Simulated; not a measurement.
# Infrared and Raman lines of H₂

H₂ in the orthorhombic space group Cmce; a = 4.002 Å, b = 3.850 Å and c = 3.899 Å. Zone-centre modes computed with LDA by linear response (a plane-wave cutoff of 1007 eV and 8 × 8 × 6 k-points). Each line is drawn with a width of 8 cm⁻¹, chosen for the plot; the lines are those of transverse modes, and the longitudinal ones of polar modes lie higher.

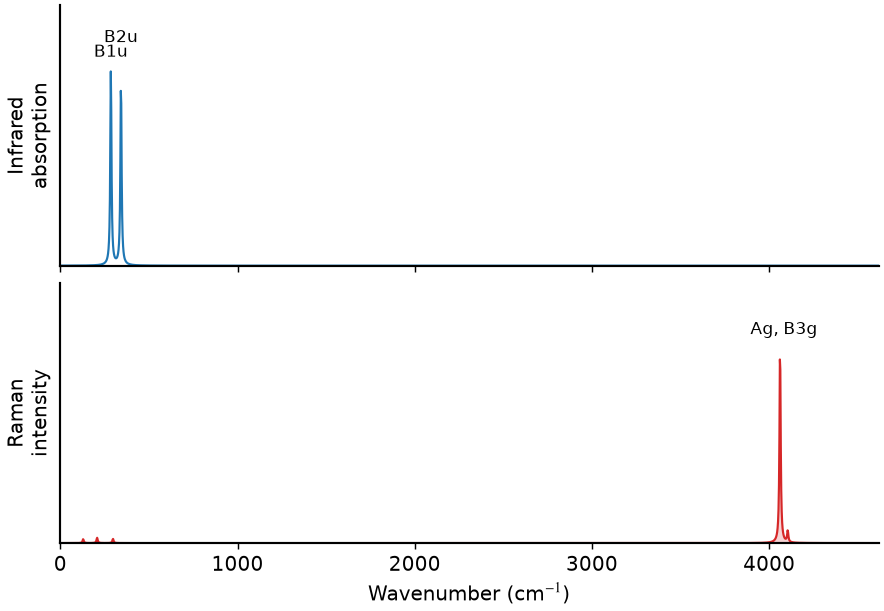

Of the 12 modes at the zone centre three are acoustic. The other 9 lie at nine frequencies. The strongest infrared line is the B1u one at 285.4 cm⁻¹. In the Raman spectrum the Ag mode at 4061.7 cm⁻¹ stands out. The crystal has a centre of inversion, so no mode shows in both spectra. The modes at 270 and 376 cm⁻¹ have next to no strength in either spectrum.

| frequency (cm⁻¹) | modes | symmetry | infrared (strongest = 100) | Raman (strongest = 100) |
| --- | --- | --- | --- | --- |
| 129.0 | 1 | B1g | 0 | 2.0 |
| 207.6 | 1 | Ag | 0 | 2.7 |
| 270.5 | 1 | Au | 0 | 0 |
| 285.4 | 1 | B1u | 100 | 0 |
| 297.1 | 1 | B2g | 0 | 2.2 |
| 342.4 | 1 | B2u | 94 | 0 |
| 376.5 | 1 | B3g | 0 | 0 |
| 4061.7 | 1 | Ag | 0 | 100 |
| 4105.0 | 1 | B3g | 0 | 5.8 |

The structure is taken as given: this run doesn't tell whether it is the form that the compound takes at room conditions.

Cost of the run (DFPT phonons and Raman tensors, LDA, H, 4 atoms, k-mesh 8×8×6, cutoff 1006.8 eV): 48 s of wall time on 2 threads of Intel Xeon Platinum 8375C at 2.90GHz (Ice Lake), shared host.
